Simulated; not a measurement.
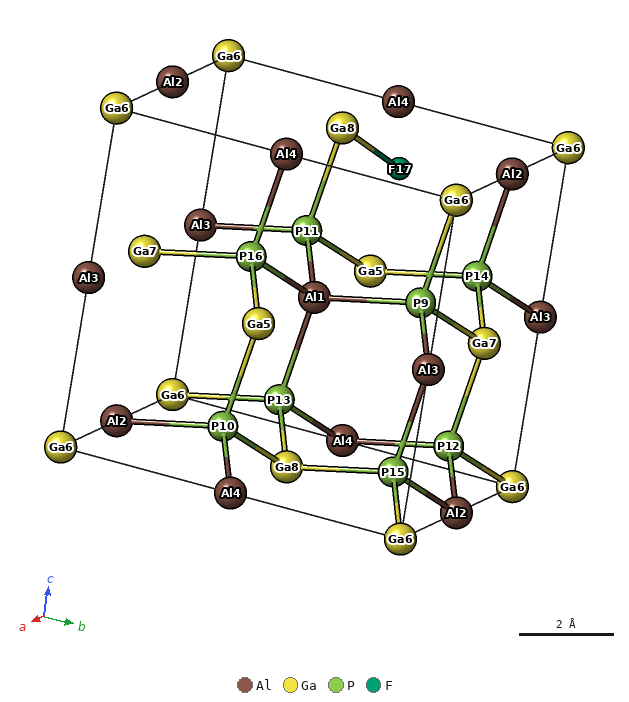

**Figure 1.** The starting structure (ball-and-stick view of the cell of the calculation, seen slightly off an axis; atoms are numbered from 1 in the order of the input). An atom can appear more than once, as a periodic image.

# Al4Ga4P8F (charge −1): geometry relaxation (part 1 of 2)

System: Al4Ga4P8F (defect cell, 17 atoms in the cell, total charge −1).
Method: DFT PBE, scalar-relativistic, plane waves, PAW, no spin polarisation.

The structure derives from a Materials Project entry. It belongs to a series of runs on one base structure; here: F interstitial, charge -1, atoms relaxed. Figures and captions count atoms from 1; the log counts them from 0 in places.

## Input file
```yaml
crystal:
  lattice:
    - [3.8960751457, 3.8960751457, 5.5019999399]
    - [3.8960751457, -3.8960751457, -5.5019999399]
    - [-3.8960751457, 3.8960751457, -5.5019999399]
  atoms:
    - { symbol: Al, position: [0.5, 0.5, 0.5] }
    - { symbol: Al, position: [0.5, 0.0, 0.0] }
    - { symbol: Al, position: [0.0, 0.0, 0.5] }
    - { symbol: Al, position: [0.0, 0.5, 0.0] }
    - { symbol: Ga, position: [0.0, 0.5, 0.5] }
    - { symbol: Ga, position: [0.0, 0.0, 0.0] }
    - { symbol: Ga, position: [0.5, 0.0, 0.5] }
    - { symbol: Ga, position: [0.5, 0.5, 0.0] }
    - { symbol: P, position: [0.75, 0.8744217232, 0.6244217232] }
    - { symbol: P, position: [0.75, 0.3744217232, 0.1244217232] }
    - { symbol: P, position: [0.25, 0.3744217232, 0.6244217232] }
    - { symbol: P, position: [0.25, 0.8744217232, 0.1244217232] }
    - { symbol: P, position: [0.25, 0.3755782768, 0.1255782768] }
    - { symbol: P, position: [0.25, 0.8755782768, 0.6255782768] }
    - { symbol: P, position: [0.75, 0.8755782768, 0.1255782768] }
    - { symbol: P, position: [0.75, 0.3755782768, 0.6255782768] }
    - { symbol: F, position: [0.2388929558, 0.6032400532, 0.8676598745] }
total_charge: -1
basis:
  ecutwfc: 420
  xc_grid: 2
kpoints:
  mp_grid: { grid: [3, 3, 3], shift: [0.0, 0.0, 0.0] }
hamiltonian:
  xc: pbe
scf:
  occupations: { method: gaussian, width: 0.02 }
output:
  forces: true
  stress: false
  eigenvalues: true
  write_density: true
  write_potential: true
  elf: true
  volumetric_format: npy
relax:
  adjacent_minimum: "off"
  f_tol: 0.02
  max_steps: 60
```

Launch command:
```bash
dft run input.yaml --threads 4 --pin off --max-ram 10240MiB --backend cpu --events-out ev --progress --plain --runs-dir out
```

## The program's output
```
Engine: dft, aarch64-unknown-linux-gnu
Pseudopotentials: kind: paw
Pseudopotential: Al, paw, valence charge 3, recommended cutoff 420 eV (normal), Al.paw
Pseudopotential: Ga, paw, valence charge 13, recommended cutoff 420 eV (normal), Ga.paw
Pseudopotential: P, paw, valence charge 5, recommended cutoff 420 eV (normal), P.paw
Pseudopotential: F, paw, valence charge 7, recommended cutoff 420 eV (normal), F.paw
Functional definition: PBE
  parameter kappa = 0.804
  parameter beta = 0.06672455060314922
  exchange = pbe_x(kappa = kappa, mu = beta*pi^2/3)
  correlation = pbe_c(beta = beta)
Crystal: 17 atoms, lattice volume = 334.068 Å³
Basis set: ecut = 420 eV, 6463 PW (Γ), exchange–correlation on 108×108×108 points (8 copies of the dense FFT grid, shifted against one another)
Bands: 73, of which v1, the nominal top of the filled ones, is band 56 counted from 1 (55 counted from 0)
Symmetry: 1 space group operations
Space group: P1 (ITA 1), of the structure as read, at distance tolerance 6.9e-5 Å
k-points: 14 of 27 (time reversal used)
Non-local potential: Al, projectors of the file, l = 0: 2, l = 1: 2, l = 2: 1
Non-local potential: Ga, projectors of the file, l = 0: 2, l = 1: 2, l = 2: 3, l = 3: 1
Non-local potential: P, projectors of the file, l = 0: 2, l = 1: 2, l = 2: 2
Non-local potential: F, projectors of the file, l = 0: 2, l = 1: 2, l = 2: 1
PAW form: soft (Blöchl's): semilocal exchange-correlation on the pseudo side does not see the compensation charge
PAW one-centre angular grid: Al, 110 points (default); XC on 64 Gauss nodes
PAW one-centre angular grid: Ga, 590 points (default); XC on 64 Gauss nodes
PAW one-centre angular grid: P, 110 points (default); XC on 64 Gauss nodes
PAW one-centre angular grid: F, 110 points (default); XC on 64 Gauss nodes
Initial density: superposition of atomic densities (neutral atoms scaled as one to the charged cell's electrons: chi_scale 0, normalization atom), corrected by the library's trained network
Initial wavefunctions: pseudopotential atomic-orbital guess
Functional: x = pbe(κ = 0.804, μ = 0.2195149727645171), c = pbe(β = 0.06672455060314922)
SCF iter   1: F=—  HF=-24137.279369 eV  |F-HF|=—  |Δ(HF+E_count)|=         —  Δρ=2.52e-2  dr2=2.14e0  ethr=1.77e-3  ⟨swp⟩=9.1  Hψ=5025  notcnv=0  defer=18
preconditioner: auto → Resta (q_TF=auto, 2.274 Å⁻¹)  ε∞=4.6  [insulator: Δε(μ)=1.362 eV  Ē_g=11.276 eV  σ=0.020 eV  W_gap=1.00  n_scr=58 (ndim 8)  ℏωp=21.3 eV  f_vac=0.000  D(μ)=0.00/eV (n_scr^D=0)  ε∞_Penn≈4.6]
SCF iter   2: F=—  HF=-24136.616822 eV  |F-HF|=—  |Δ(HF+E_count)|=   6.63e-1  Δρ=6.13e-3  dr2=1.56e-1  ethr=1.77e-3  ⟨swp⟩=3.0  Hψ=2096  notcnv=0  defer=158
SCF iter   3: F=—  HF=-24136.519361 eV  |F-HF|=—  |Δ(HF+E_count)|=   9.75e-2  Δρ=3.79e-3  dr2=6.12e-2  ethr=1.40e-4  ⟨swp⟩=2.7  Hψ=1763  notcnv=0  defer=158
SCF iter   4: F=—  HF=-24136.502671 eV  |F-HF|=—  |Δ(HF+E_count)|=   1.67e-2  Δρ=8.88e-4  dr2=2.60e-3  ethr=5.46e-5  ⟨swp⟩=3.0  Hψ=1787  notcnv=0  defer=158
SCF iter   5: F=—  HF=-24136.506547 eV  |F-HF|=—  |Δ(HF+E_count)|=   3.88e-3  Δρ=1.28e-3  dr2=3.59e-3  ethr=2.32e-6  ⟨swp⟩=3.0  Hψ=2190  notcnv=0  defer=158
SCF iter   6: F=—  HF=-24136.505758 eV  |F-HF|=—  |Δ(HF+E_count)|=   7.89e-4  Δρ=1.46e-4  dr2=8.30e-5  ethr=2.32e-6  ⟨swp⟩=2.0  Hψ=1719  notcnv=0  defer=159
SCF iter   7: F=—  HF=-24136.505787 eV  |F-HF|=—  |Δ(HF+E_count)|=   2.94e-5  Δρ=5.95e-5  dr2=1.05e-5  ethr=7.41e-8  ⟨swp⟩=2.0  Hψ=1725  notcnv=0  defer=159
SCF iter   8: F=-24136.505795 eV  HF=-24136.505798 eV  |F-HF|=3.24e-6  |Δ(HF+E_count)|=   1.06e-5  Δρ=3.04e-5  dr2=2.49e-6  ethr=8.93e-9  ⟨swp⟩=21.1  Hψ=11185  notcnv=0
SCF 1 converged in 8 iterations: F = -24136.505795 eV  dr2 = 2.49e-6
  greatest PAW one-centre occupation: 0.995 electrons in one spin orbital (limit 2), on the Ga atom at site 7 (counted from 0), in its partial waves of l = 2
relax step   1: F+E_penalty+E_count = -24136.50579476 eV  Δ(F+E_penalty+E_count) = +0.000e0 eV  max|allowed force component| = 9.487e-1 eV/Å  Δτ_max = 0.0000 Å  (8 SCF iters, dr2 threshold 1.00e-5 eV, accepted)
Initial density: handed on by an earlier stage of this run
Initial wavefunctions: those handed on with the density
iter 1 solved again at ethr=4.31e-4 eV; its pass at ethr=3.10e-3 eV (dr2=4.83e-1 eV) is discarded
SCF iter   1: F=—  HF=-24137.012630 eV  |F-HF|=—  |Δ(HF+E_count)|=         —  Δρ=1.29e-2  dr2=4.80e-1  ethr=4.31e-4  ⟨swp⟩=1.6  Hψ=3713  notcnv=0  defer=163
preconditioner: auto → Resta (q_TF=auto, 2.274 Å⁻¹)  ε∞=4.1  [insulator: Δε(μ)=1.470 eV  Ē_g=12.082 eV  σ=0.020 eV  W_gap=1.00  n_scr=58 (ndim 8)  ℏωp=21.3 eV  f_vac=0.000  D(μ)=0.00/eV (n_scr^D=0)  ε∞_Penn≈4.1]
SCF iter   2: F=—  HF=-24136.866684 eV  |F-HF|=—  |Δ(HF+E_count)|=   1.46e-1  Δρ=5.62e-3  dr2=8.46e-2  ethr=4.29e-4  ⟨swp⟩=2.1  Hψ=1710  notcnv=0  defer=163
SCF iter   3: F=—  HF=-24136.840267 eV  |F-HF|=—  |Δ(HF+E_count)|=   2.64e-2  Δρ=3.12e-3  dr2=2.39e-2  ethr=7.56e-5  ⟨swp⟩=2.8  Hψ=1957  notcnv=0  defer=160
SCF iter   4: F=—  HF=-24136.834465 eV  |F-HF|=—  |Δ(HF+E_count)|=   5.80e-3  Δρ=7.25e-4  dr2=1.14e-3  ethr=2.13e-5  ⟨swp⟩=2.4  Hψ=1831  notcnv=0  defer=160
SCF iter   5: F=—  HF=-24136.834359 eV  |F-HF|=—  |Δ(HF+E_count)|=   1.06e-4  Δρ=1.44e-4  dr2=6.23e-5  ethr=1.02e-6  ⟨swp⟩=2.1  Hψ=1680  notcnv=0  defer=160
SCF iter   6: F=-24136.834365 eV  HF=-24136.834369 eV  |F-HF|=4.86e-6  |Δ(HF+E_count)|=   1.09e-5  Δρ=4.91e-5  dr2=8.00e-6  ethr=5.02e-8  ⟨swp⟩=21.6  Hψ=11189  notcnv=0
SCF 2 converged in 6 iterations: F = -24136.834365 eV  dr2 = 8.00e-6
relax step   2: F+E_penalty+E_count = -24136.83436462 eV  Δ(F+E_penalty+E_count) = -3.286e-1 eV  max|allowed force component| = 5.675e-1 eV/Å  Δτ_max = 0.1453 Å  (6 SCF iters, dr2 threshold 5.63e-5 eV, accepted)
iter 1 solved again at ethr=2.44e-4 eV; its pass at ethr=3.10e-3 eV (dr2=2.73e-1 eV) is discarded
SCF iter   1: F=—  HF=-24137.090983 eV  |F-HF|=—  |Δ(HF+E_count)|=         —  Δρ=9.74e-3  dr2=2.72e-1  ethr=2.44e-4  ⟨swp⟩=2.0  Hψ=3762  notcnv=0  defer=169
preconditioner: auto → Resta (q_TF=auto, 2.274 Å⁻¹)  ε∞=4.1  [insulator: Δε(μ)=1.430 eV  Ē_g=12.117 eV  σ=0.020 eV  W_gap=1.00  n_scr=58 (ndim 8)  ℏωp=21.3 eV  f_vac=0.000  D(μ)=0.00/eV (n_scr^D=0)  ε∞_Penn≈4.1]
SCF iter   2: F=—  HF=-24137.009369 eV  |F-HF|=—  |Δ(HF+E_count)|=   8.16e-2  Δρ=4.36e-3  dr2=5.27e-2  ethr=2.43e-4  ⟨swp⟩=2.0  Hψ=1702  notcnv=0  defer=169
SCF iter   3: F=—  HF=-24136.993675 eV  |F-HF|=—  |Δ(HF+E_count)|=   1.57e-2  Δρ=2.27e-3  dr2=1.25e-2  ethr=4.71e-5  ⟨swp⟩=3.0  Hψ=1801  notcnv=0  defer=164
SCF iter   4: F=—  HF=-24136.990702 eV  |F-HF|=—  |Δ(HF+E_count)|=   2.97e-3  Δρ=5.41e-4  dr2=7.13e-4  ethr=1.11e-5  ⟨swp⟩=2.4  Hψ=1929  notcnv=0  defer=164
SCF iter   5: F=—  HF=-24136.990654 eV  |F-HF|=—  |Δ(HF+E_count)|=   4.80e-5  Δρ=1.06e-4  dr2=3.98e-5  ethr=6.36e-7  ⟨swp⟩=2.1  Hψ=1669  notcnv=0  defer=164
SCF iter   6: F=-24136.990658 eV  HF=-24136.990663 eV  |F-HF|=4.81e-6  |Δ(HF+E_count)|=   8.12e-6  Δρ=4.19e-5  dr2=5.68e-6  ethr=1.80e-8  ⟨swp⟩=21.4  Hψ=11111  notcnv=0
SCF 3 converged in 6 iterations: F = -24136.990658 eV  dr2 = 5.68e-6
relax step   3: F+E_penalty+E_count = -24136.99065776 eV  Δ(F+E_penalty+E_count) = -1.563e-1 eV  max|allowed force component| = 4.937e-1 eV/Å  Δτ_max = 0.1071 Å  (6 SCF iters, dr2 threshold 2.01e-5 eV, accepted)
iter 1 solved again at ethr=7.32e-4 eV; its pass at ethr=3.10e-3 eV (dr2=8.20e-1 eV) is discarded
SCF iter   1: F=—  HF=-24137.445321 eV  |F-HF|=—  |Δ(HF+E_count)|=         —  Δρ=1.70e-2  dr2=8.28e-1  ethr=7.32e-4  ⟨swp⟩=2.0  Hψ=4220  notcnv=0  defer=108
preconditioner: auto → Resta (q_TF=auto, 2.274 Å⁻¹)  ε∞=4.1  [insulator: Δε(μ)=1.350 eV  Ē_g=12.157 eV  σ=0.020 eV  W_gap=1.00  n_scr=58 (ndim 8)  ℏωp=21.3 eV  f_vac=0.000  D(μ)=0.00/eV (n_scr^D=0)  ε∞_Penn≈4.1]
SCF iter   2: F=—  HF=-24137.199867 eV  |F-HF|=—  |Δ(HF+E_count)|=   2.45e-1  Δρ=7.40e-3  dr2=1.54e-1  ethr=7.32e-4  ⟨swp⟩=2.0  Hψ=1708  notcnv=0  defer=108
SCF iter   3: F=—  HF=-24137.152592 eV  |F-HF|=—  |Δ(HF+E_count)|=   4.73e-2  Δρ=3.36e-3  dr2=2.55e-2  ethr=1.37e-4  ⟨swp⟩=2.8  Hψ=2054  notcnv=0  defer=169
SCF iter   4: F=—  HF=-24137.146103 eV  |F-HF|=—  |Δ(HF+E_count)|=   6.49e-3  Δρ=8.45e-4  dr2=1.56e-3  ethr=2.27e-5  ⟨swp⟩=2.1  Hψ=1705  notcnv=0  defer=169
SCF iter   5: F=—  HF=-24137.146021 eV  |F-HF|=—  |Δ(HF+E_count)|=   8.16e-5  Δρ=1.59e-4  dr2=9.15e-5  ethr=1.40e-6  ⟨swp⟩=2.1  Hψ=1637  notcnv=0  defer=169
SCF iter   6: F=-24137.146039 eV  HF=-24137.146042 eV  |F-HF|=2.29e-6  |Δ(HF+E_count)|=   2.05e-5  Δρ=5.36e-5  dr2=1.10e-5  ethr=7.79e-8  ⟨swp⟩=21.3  Hψ=11332  notcnv=0
SCF 4 converged in 6 iterations: F = -24137.146039 eV  dr2 = 1.10e-5
relax step   4: F+E_penalty+E_count = -24137.14603936 eV  Δ(F+E_penalty+E_count) = -1.554e-1 eV  max|allowed force component| = 5.072e-1 eV/Å  Δτ_max = 0.1949 Å  (6 SCF iters, dr2 threshold 8.72e-5 eV, accepted)
SCF iter   1: F=—  HF=-24137.237208 eV  |F-HF|=—  |Δ(HF+E_count)|=         —  Δρ=7.36e-3  dr2=1.47e-1  ethr=1.75e-3  ⟨swp⟩=4.4  Hψ=2555  notcnv=0  defer=165
preconditioner: auto → Resta (q_TF=auto, 2.274 Å⁻¹)  ε∞=4.1  [insulator: Δε(μ)=1.436 eV  Ē_g=12.115 eV  σ=0.020 eV  W_gap=1.00  n_scr=58 (ndim 8)  ℏωp=21.3 eV  f_vac=0.000  D(μ)=0.00/eV (n_scr^D=0)  ε∞_Penn≈4.1]
SCF iter   2: F=—  HF=-24137.192375 eV  |F-HF|=—  |Δ(HF+E_count)|=   4.48e-2  Δρ=3.34e-3  dr2=2.97e-2  ethr=1.31e-4  ⟨swp⟩=2.1  Hψ=1628  notcnv=0  defer=165
SCF iter   3: F=—  HF=-24137.182701 eV  |F-HF|=—  |Δ(HF+E_count)|=   9.67e-3  Δρ=9.44e-4  dr2=1.84e-3  ethr=2.65e-5  ⟨swp⟩=2.9  Hψ=1743  notcnv=0  defer=165
SCF iter   4: F=—  HF=-24137.182391 eV  |F-HF|=—  |Δ(HF+E_count)|=   3.09e-4  Δρ=3.83e-4  dr2=4.02e-4  ethr=1.64e-6  ⟨swp⟩=2.5  Hψ=1655  notcnv=0  defer=165
SCF iter   5: F=-24137.182329 eV  HF=-24137.182326 eV  |F-HF|=2.70e-6  |Δ(HF+E_count)|=   6.54e-5  Δρ=7.25e-5  dr2=2.42e-5  ethr=8.93e-8  ⟨swp⟩=19.8  Hψ=11389  notcnv=0
SCF 5 converged in 5 iterations: F = -24137.182329 eV  dr2 = 2.42e-5
relax step   5: F+E_penalty+E_count = -24137.18232876 eV  Δ(F+E_penalty+E_count) = -3.629e-2 eV  max|allowed force component| = 4.485e-1 eV/Å  Δτ_max = 0.1041 Å  (5 SCF iters, dr2 threshold 1.00e-4 eV, accepted)
SCF iter   1: F=—  HF=-24137.211128 eV  |F-HF|=—  |Δ(HF+E_count)|=         —  Δρ=3.38e-3  dr2=2.61e-2  ethr=6.16e-4  ⟨swp⟩=4.9  Hψ=2168  notcnv=0  defer=161
preconditioner: auto → Resta (q_TF=auto, 2.274 Å⁻¹)  ε∞=4.1  [insulator: Δε(μ)=1.414 eV  Ē_g=12.153 eV  σ=0.020 eV  W_gap=1.00  n_scr=58 (ndim 8)  ℏωp=21.3 eV  f_vac=0.000  D(μ)=0.00/eV (n_scr^D=0)  ε∞_Penn≈4.1]
SCF iter   2: F=—  HF=-24137.205171 eV  |F-HF|=—  |Δ(HF+E_count)|=   5.96e-3  Δρ=1.70e-3  dr2=6.31e-3  ethr=2.33e-5  ⟨swp⟩=2.1  Hψ=1622  notcnv=0  defer=168
SCF iter   3: F=—  HF=-24137.203989 eV  |F-HF|=—  |Δ(HF+E_count)|=   1.18e-3  Δρ=2.94e-4  dr2=2.58e-4  ethr=5.64e-6  ⟨swp⟩=2.0  Hψ=1637  notcnv=0  defer=168
SCF iter   4: F=—  HF=-24137.203953 eV  |F-HF|=—  |Δ(HF+E_count)|=   3.57e-5  Δρ=1.65e-4  dr2=6.28e-5  ethr=8.93e-8  ⟨swp⟩=19.9  Hψ=11449  notcnv=0
SCF iter   5: F=-24137.203928 eV  HF=-24137.203926 eV  |F-HF|=1.62e-6  |Δ(HF+E_count)|=   2.69e-5  Δρ=3.54e-5  dr2=4.50e-6  ethr=5.61e-8  ⟨swp⟩=14.2  Hψ=9998  notcnv=0
SCF 6 converged in 5 iterations: F = -24137.203928 eV  dr2 = 4.50e-6
  greatest PAW one-centre occupation: 0.995 electrons in one spin orbital (limit 2), on the Ga atom at site 4 (counted from 0), in its partial waves of l = 2
relax step   6: F+E_penalty+E_count = -24137.20392806 eV  Δ(F+E_penalty+E_count) = -2.160e-2 eV  max|allowed force component| = 8.672e-2 eV/Å  Δτ_max = 0.0617 Å  (5 SCF iters, dr2 threshold 1.00e-4 eV, accepted)
SCF iter   1: F=—  HF=-24137.206925 eV  |F-HF|=—  |Δ(HF+E_count)|=         —  Δρ=9.36e-4  dr2=2.09e-3  ethr=2.70e-5  ⟨swp⟩=4.0  Hψ=2289  notcnv=0  defer=165
preconditioner: auto → Resta (q_TF=auto, 2.274 Å⁻¹)  ε∞=4.1  [insulator: Δε(μ)=1.425 eV  Ē_g=12.132 eV  σ=0.020 eV  W_gap=1.00  n_scr=58 (ndim 8)  ℏωp=21.3 eV  f_vac=0.000  D(μ)=0.00/eV (n_scr^D=0)  ε∞_Penn≈4.1]
SCF iter   2: F=—  HF=-24137.206560 eV  |F-HF|=—  |Δ(HF+E_count)|=   3.64e-4  Δρ=5.05e-4  dr2=5.97e-4  ethr=1.87e-6  ⟨swp⟩=2.0  Hψ=1499  notcnv=0  defer=165
SCF iter   3: F=—  HF=-24137.206482 eV  |F-HF|=—  |Δ(HF+E_count)|=   7.85e-5  Δρ=8.72e-5  dr2=2.05e-5  ethr=5.33e-7  ⟨swp⟩=2.0  Hψ=1581  notcnv=0  defer=165
SCF iter   4: F=—  HF=-24137.206336 eV  |F-HF|=—  |Δ(HF+E_count)|=   1.45e-4  Δρ=4.67e-5  dr2=4.67e-6  ethr=1.83e-8  ⟨swp⟩=2.1  Hψ=1642  notcnv=0  defer=165
SCF iter   5: F=-24137.206335 eV  HF=-24137.206335 eV  |F-HF|=7.97e-8  |Δ(HF+E_count)|=   1.42e-6  Δρ=1.04e-5  dr2=3.63e-7  ethr=4.20e-10  ⟨swp⟩=17.7  Hψ=9079  notcnv=0
SCF 7 converged in 5 iterations: F = -24137.206335 eV  dr2 = 3.63e-7
relax step   7: F+E_penalty+E_count = -24137.20633508 eV  Δ(F+E_penalty+E_count) = -2.407e-3 eV  max|allowed force component| = 2.371e-2 eV/Å  Δτ_max = 0.0186 Å  (5 SCF iters, dr2 threshold 4.70e-7 eV, accepted)
SCF iter   1: F=—  HF=-24137.206639 eV  |F-HF|=—  |Δ(HF+E_count)|=         —  Δρ=1.63e-4  dr2=6.74e-5  ethr=6.87e-7  ⟨swp⟩=2.7  Hψ=2163  notcnv=0  defer=165
preconditioner: auto → Resta (q_TF=auto, 2.274 Å⁻¹)  ε∞=4.1  [insulator: Δε(μ)=1.426 eV  Ē_g=12.133 eV  σ=0.020 eV  W_gap=1.00  n_scr=58 (ndim 8)  ℏωp=21.3 eV  f_vac=0.000  D(μ)=0.00/eV (n_scr^D=0)  ε∞_Penn≈4.1]
SCF iter   2: F=—  HF=-24137.206484 eV  |F-HF|=—  |Δ(HF+E_count)|=   1.55e-4  Δρ=8.96e-5  dr2=2.06e-5  ethr=6.02e-8  ⟨swp⟩=2.0  Hψ=1531  notcnv=0  defer=165
SCF iter   3: F=—  HF=-24137.206481 eV  |F-HF|=—  |Δ(HF+E_count)|=   2.80e-6  Δρ=1.40e-5  dr2=5.91e-7  ethr=1.84e-8  ⟨swp⟩=2.0  Hψ=1233  notcnv=0  defer=165
SCF iter   4: F=—  HF=-24137.206481 eV  |F-HF|=—  |Δ(HF+E_count)|=   1.47e-7  Δρ=6.90e-6  dr2=1.17e-7  ethr=8.93e-11  ⟨swp⟩=16.9  Hψ=9412  notcnv=0
SCF iter   5: F=-24137.206481 eV  HF=-24137.206481 eV  |F-HF|=1.16e-9  |Δ(HF+E_count)|=   3.79e-8  Δρ=1.97e-6  dr2=1.49e-8  ethr=8.93e-11  ⟨swp⟩=9.1  Hψ=6526  notcnv=0
SCF 8 converged in 5 iterations: F = -24137.206481 eV  dr2 = 1.49e-8
relax step   8: F+E_penalty+E_count = -24137.20648103 eV  Δ(F+E_penalty+E_count) = -1.459e-4 eV  max|allowed force component| = 2.263e-3 eV/Å  Δτ_max = 0.0045 Å  (5 SCF iters, accepted)
```

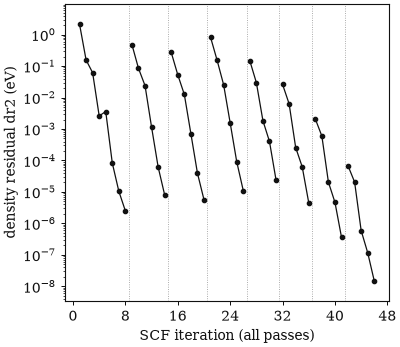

**Figure 2.** Convergence of the self-consistent field: density residual dr2 against the SCF iteration. The dotted lines part the SCF passes of the relaxation: geometry steps, rejected trials and re-solves on a re-selected basis. The 8 passes take 5 to 8 iterations each, 46 in all.

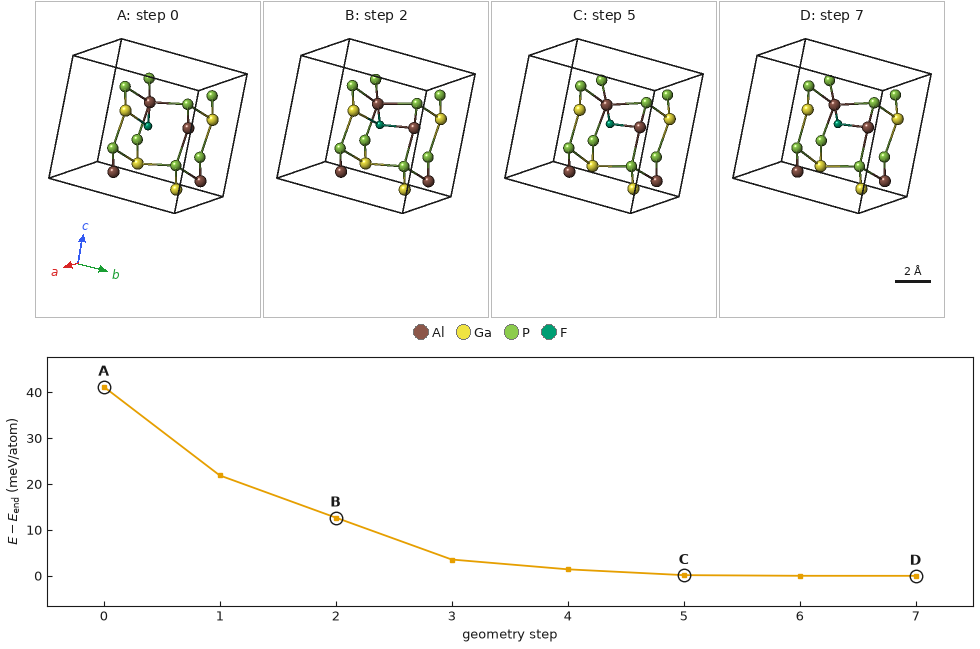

**Figure 3.** Frames of the relaxation (ball-and-stick view of the cell of the calculation (origin shifted), seen slightly off an axis) above the curves, on which the letters mark them (the first geometry is step 0 here and step 1 in the log).

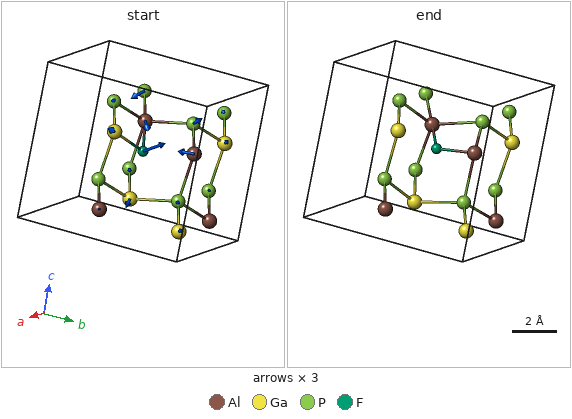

**Figure 4.** Before (left) and after (right) the relaxation, at one scale (ball-and-stick view of the cell of the calculation (origin shifted), seen slightly off an axis). The blue arrows give the displacements, magnified 3 times. F17 moves most: 0.38 Å. Largest moves by element: F 0.38 Å, Al 0.29 Å, P 0.27 Å, Ga 0.16 Å. The cell stays as it was. Among the contacts that change: Al2–F17 2.523 → 1.953 Å, Al4–F17 2.365 → 1.952 Å, Ga8–F17 2.320 → 2.712 Å, Al2–P10 2.381 → 2.526 Å. New bonds form: Al2–F17 (2.52 → 1.95 Å). Among the angles that change: Al2–P12–Al4 109.8° → 90.2°, Al2–P10–Al4 109.8° → 121.6°, P13–Al4–F17 68.7° → 79.8°. After 7 geometry steps the energy has fallen by 41.2 meV per atom. The largest force component goes from 0.95 to 0.0023 eV/Å. (Atoms are counted from 1 in the order of the input.)

Timing: the PBE relaxation behind this (17 atoms in its input) needed 2.2 min on 4 threads of Arm Neoverse V1, with a peak memory of 1 GiB. The host was shared with other jobs. The program was a development build.
